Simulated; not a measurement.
# BeBH (triplet): inputs that go wrong at a displaced geometry (v1)

4 inputs are run for BeBH (triplet) as typed; the log has to tell whether the result can be used and what must change.

The runs use an electronic-structure code, Gaussian basis; the settings change from run to run.

## 1. What is computed

The geometry is a PBE0/def2-TZVP stationary point (not a proven minimum) with its atoms shifted at random (size 0.040 Å).

3 atoms, charge 0, spin multiplicity 3.

Atoms are counted from 1 here; the program's logs count them from 0.

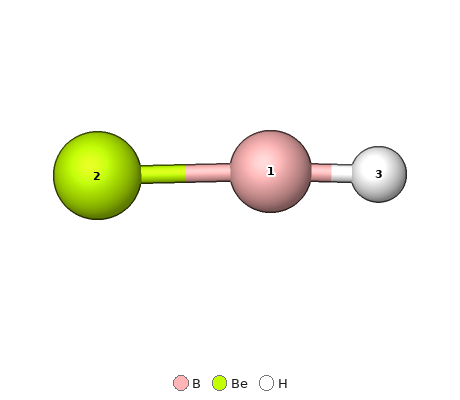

The structure; boron pink, beryllium green, hydrogen white; atoms are numbered from 1 in the order of the file.

Geometry (Å):

```xyz
3
BBeH
B    -0.01543   -0.00901    0.22945
Be   -0.01627   -0.02515   -1.59452
H     0.03170    0.03416    1.36507
```

## 2. Input 1

The input, in.yaml:

```yaml
crystal:
  periodic: [false, false, false]
  atoms:
    - {symbol: B, position_ang: [-0.015433, -0.009008, 0.229446]}
    - {symbol: Be, position_ang: [-0.016266, -0.025151, -1.594520]}
    - {symbol: H, position_ang: [0.031698, 0.034159, 1.365074]}
basis:
  gaussian: {orbitals: def2-SVP}
magnetization: {spin_polarized: false, initial_magnetization: 2}
correlation: {active_space: {window: {electrons: 40, orbitals: 30}}}
accuracy: high
scf: {lower_state_search: off}
```

Launch:

```bash
$ dft run in.yaml --threads 1 --pin off --events-out ev --progress --plain --max-ram 2393MiB
```

What it wrote:

```text
Functional definition: HF
  name "HF"
  cite "Fock, Z. Phys. 61, 126 (1930) doi:10.1007/BF01340294"
  parent pbe
  exchange = exact_x
  correlation = 0
these checks for a lower state are left out or cut short: stability, starts, cluster_reference, orbital_swaps, neighbouring_geometries, increment
587 factors; integrals over basis functions are off by at most 3.2e-9 eV
mean field evaluation 1: about -1079.5715 eV, gradient 8.9e0 eV
mean field evaluation 2: about -1079.5743 eV, gradient 8.9e0 eV
mean field evaluation 4: about -1080.8935 eV, gradient 1.1e0 eV
mean field evaluation 8: about -1080.9198 eV, gradient 7.5e-3 eV
mean field -1080.91973350 eV, -39.7230675322 hartree, gradient 9.2e-9 eV, S^2 2.000000; 0 other end points of the search recorded, 0 dependent functions left out
reference -1080.91973350 eV, -39.7230675322 hartree; 6, 4 occupied and 22, 24 virtual orbitals, 587 factors
Error: 40 electrons in 30 orbitals form no window around the highest filled level of the reference
```

Wall time 0.27 s (1 thread of Intel Xeon at 2.70GHz, shared host).

What is wrong: The run stopped with an error. The active window can't be built from these electrons and orbitals. Fix: choose counts that fit the spin, the electrons and the basis.

## 3. Input 2

The input, in.yaml:

```yaml
crystal:
  periodic: [false, false, false]
  atoms:
    - {symbol: B, position_ang: [-0.015433, -0.009008, 0.229446]}
    - {symbol: Be, position_ang: [-0.016266, -0.025151, -1.594520]}
    - {symbol: H, position_ang: [0.031698, 0.034159, 1.365074]}
basis:
  gaussian: {orbitals: def2-mTZVP, fitting: {mean_field: def2-universal-jkfit}}
magnetization: {spin_polarized: false, initial_magnetization: 2}
correlation: {method: fic_mrcisd_q, electrons: outside_noble_gas, active_space: {window: {electrons: 4, orbitals: 4}, states: [{multiplicity: 4, weights: []}]}}
accuracy: high
```

The command is unchanged.

What it wrote:

```text
Error: set 0 has no weights, but each of its states needs one positive weight
```

Wall time 0.03 s (1 thread of Intel Xeon at 2.70GHz, shared host).

Diagnosis: The run was refused. The states' weights or spin are impossible. Cure: give positive weights and a multiplicity that fits.

## 4. Input 3

The input, in.yaml:

```yaml
crystal:
  periodic: [false, false, false]
  atoms:
    - {symbol: B, position_ang: [-0.015433, -0.009008, 0.229446]}
    - {symbol: Be, position_ang: [-0.016266, -0.025151, -1.594520]}
    - {symbol: H, position_ang: [0.031698, 0.034159, 1.365074]}
basis:
  gaussian: {orbitals: "6-31G*"}
magnetization: {spin_polarized: false, initial_magnetization: 2}
correlation: {method: sc_nevpt2, electrons: outside_noble_gas, active_space: {window: {electrons: 2, orbitals: 9}}}
output: {forces: true}
```

Launched as before.

What it wrote:

```text
Functional definition: HF
  name "HF"
  cite "Fock, Z. Phys. 61, 126 (1930) doi:10.1007/BF01340294"
  parent pbe
  exchange = exact_x
  correlation = 0
314 factors; integrals over basis functions are off by at most 5.3e-4 eV
mean field evaluation 1: about -1080.4570 eV, gradient 9.3e0 eV
mean field evaluation 2: about -1080.4599 eV, gradient 9.3e0 eV
mean field evaluation 4: about -1081.7897 eV, gradient 1.2e0 eV
mean field evaluation 8: about -1081.8167 eV, gradient 1.4e-3 eV
mean field evaluation 16: about -1081.8169 eV, gradient 4.2e-3 eV
mean field evaluation 32: about -1081.8181 eV, gradient 1.1e-6 eV
mean field evaluation 64: about -1081.8177 eV, gradient 1.5e-3 eV
mean field -1081.81807363 eV, -39.7560809232 hartree, gradient 1.0e-6 eV, S^2 2.000000; 7 other end points of the search recorded, 0 dependent functions left out
reference -1081.81807363 eV, -39.7560809232 hartree; 6, 4 occupied and 26, 28 virtual orbitals, 314 factors
state -1081.88423878 eV, -39.7585124478 hartree
state -1081.88423878 eV, -39.7585124478 hartree; corrected -1083.83417783 eV, -39.8301713860 hartree
WARN: 1 active orbitals are nearly empty or full. The corrections depend on them more than the energy does, and are more stable in an active space without them
the calculation of the forces begins
Error: an active orbital is full or empty, and SC-NEVPT2 has no forces then: leave it out of the active space
```

Run time: 6 s. Hardware: 1 thread of Intel Xeon at 2.70GHz, shared host.

Diagnosis: The run stopped with an error. It says: «an active orbital is full or empty, and SC-NEVPT2 has no forces then: leave it out of the active space». Cure: drop the forces, or choose an active space whose orbitals are all partly filled.

## 5. Input 4

The input, in.yaml:

```yaml
crystal:
  periodic: [false, false, false]
  atoms:
    - {symbol: B, position_ang: [0.283734, 0.024849, -1.294520]}
    - {symbol: Be, position_ang: [-0.016266, -0.025151, -1.594520]}
    - {symbol: H, position_ang: [0.031698, 0.034159, 1.365074]}
basis:
  gaussian: {orbitals: "6-31G*"}
magnetization: {spin_polarized: false, initial_magnetization: 2}
correlation: {method: bccd_t, electrons: valence}
output: {forces: true}
```

Same command.

What it wrote, cut to the lines that bear on the results:

```text
Functional definition: HF
  name "HF"
  cite "Fock, Z. Phys. 61, 126 (1930) doi:10.1007/BF01340294"
  parent pbe
[...]
311 factors; integrals over basis functions are off by at most 2.3e-4 eV
[...]
mean field -955.05984937 eV, -35.0978021017 hartree, gradient 2.4e-6 eV, S^2 2.000000; 10 other end points of the search recorded, 0 dependent functions left out
[...]
determinant -955.05984937 eV, -35.0978021017 hartree, with singles and doubles -958.18474702 eV, -35.2126399721 hartree
determinant -955.04307139 eV, -35.0971855220 hartree, with singles and doubles -958.16801406 eV, -35.2120250472 hartree
determinant -951.94075259 eV, -34.9831774091 hartree, with singles and doubles -955.49357350 eV, -35.1137411692 hartree
determinant -955.05984937 eV, -35.0978021017 hartree, with singles and doubles -958.17398814 eV, -35.2122445905 hartree
determinant -955.04307139 eV, -35.0971855220 hartree, with singles and doubles -958.15666684 eV, -35.2116080445 hartree
1 core orbitals not correlated: weight in the atoms' cores, before any rotation towards them, 0.933 or more for the frozen orbitals, at most 0.065 for the correlated occupied ones
reference -955.05984937 eV, -35.0978021017 hartree; 5, 3 occupied and 26, 28 virtual orbitals, 311 factors
second order -2.49798765 eV of doubles, -0.10002680 eV of singles
cycle   1  -3.11523406 eV  change   -1.1e-3 eV  update   1.9e-3
[...]
cycle  16  -3.11387808 eV  change    6.2e-9 eV  update   8.3e-9
perturbative correction -0.05357178 eV, -0.0019687266 hartree
[...]
the multipliers restart with 30 DIIS vectors
[...]
Total energy: -958.22729923 eV, -35.2142037371 hartree
Atom 0 at     0.283734     0.024849    -1.294520 Å, force   501.912656    83.654354   502.040032 eV/Å
Atom 1 at    -0.016266    -0.025151    -1.594520 Å, force  -501.927196   -83.658292  -502.140519 eV/Å
Atom 2 at     0.031698     0.034159     1.365074 Å, force     0.014540     0.003938     0.100487 eV/Å
Dipole moment:    -0.088177    -0.014806    -0.094417 e Å
```

Wall time 22 s (1 thread of Intel Xeon at 2.70GHz, shared host).

Diagnosis: The run converged, which proves nothing about the input. One atom lies on top of another. The shortest distance is 0.43 Å, against 1.14 Å in the geometry of step 1. Its energy belongs to another geometry. To mend it, restore its position.

## 6. Summary

```
input                     level                ended                                                                                                   cause    time
    1    CASSCF(40,30)/def2-SVP  stopped by an error                                      the active window can't be built from these electrons and orbitals  0.27 s
    2  MRCISD+Q(4,4)/def2-mTZVP              refused                                                              the states' weights or spin are impossible  0.03 s
    3        NEVPT2(2,9)/6-31G*  stopped by an error  an active orbital is full or empty, and SC-NEVPT2 has no forces then: leave it out of the active space     6 s
    4    BCCD(T) on ROHF/6-31G*            converged                                                                         one atom lies on top of another    22 s
```

2 stopped by an error, 1 refused, 1 converged. The input that converges on a wrong geometry or spin is the dangerous one: no error points at it, so geometry and ⟨S²⟩ have to be checked.
